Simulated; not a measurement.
# ZnCdTe₂: the best doping with electrons

ZnCdTe₂ in the trigonal space group R3m, a = 4.430 Å and c = 21.857 Å, at 600 K. The bands were computed in the unnamed code with PBEsol on 18 × 18 × 18 k-points. Transport follows from them with one relaxation time τ for all states and with bands that stay as they are when carriers are added. The cell was relaxed with the same functional.

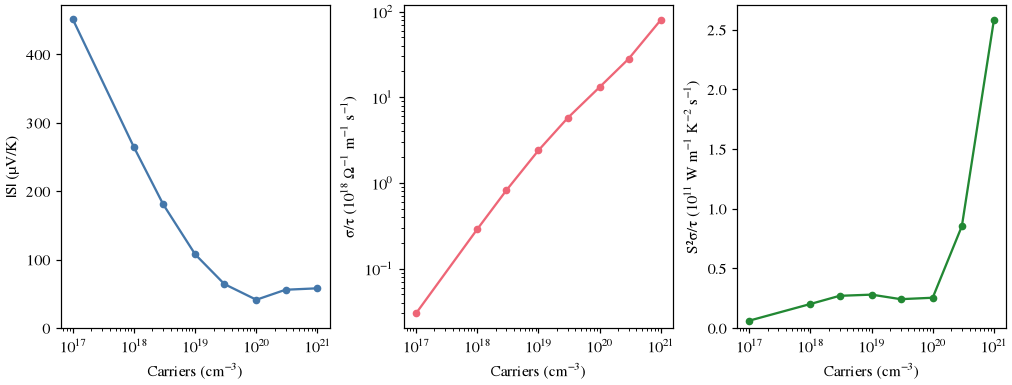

Here S²σ/τ still rises at 10²¹ cm⁻³, the heaviest doping shown, where |S| is 58 µV/K. To turn this into a power factor one needs τ, which these bands don't give: with τ = 10 fs it would be 26 µW cm⁻¹ K⁻². Dopants may not dissolve in such amounts. Spin–orbit coupling is left out. Whether ZnCdTe₂ takes this structure at room conditions isn't tested here.

Wall times in the study that this comes from, which may hold more runs than are used here (unnamed code, PBEsol, ZnCdTe2, 4 atoms, cutoff 420 eV), all on 2 threads of Intel Xeon Platinum 8375C at 2.90GHz (Ice Lake), shared host:

| run | k-mesh | dense mesh | runs | wall time |
| --- | --- | --- | --- | --- |
| SCF | 6×6×6 | – | 1 | 5.2 s |
| cell relaxation | 9×9×9 | – | 2 | 31 to 98 s each |
| SCF | 9×9×9 | – | 1 | 41 s |
| SCF, dense-mesh levels and bands, from a saved state | 9×9×9 | 18×18×18 | 1 | 81 s |
| SCF and states at listed k-points, from a saved state | 9×9×9 | – | 1 | 31 s |
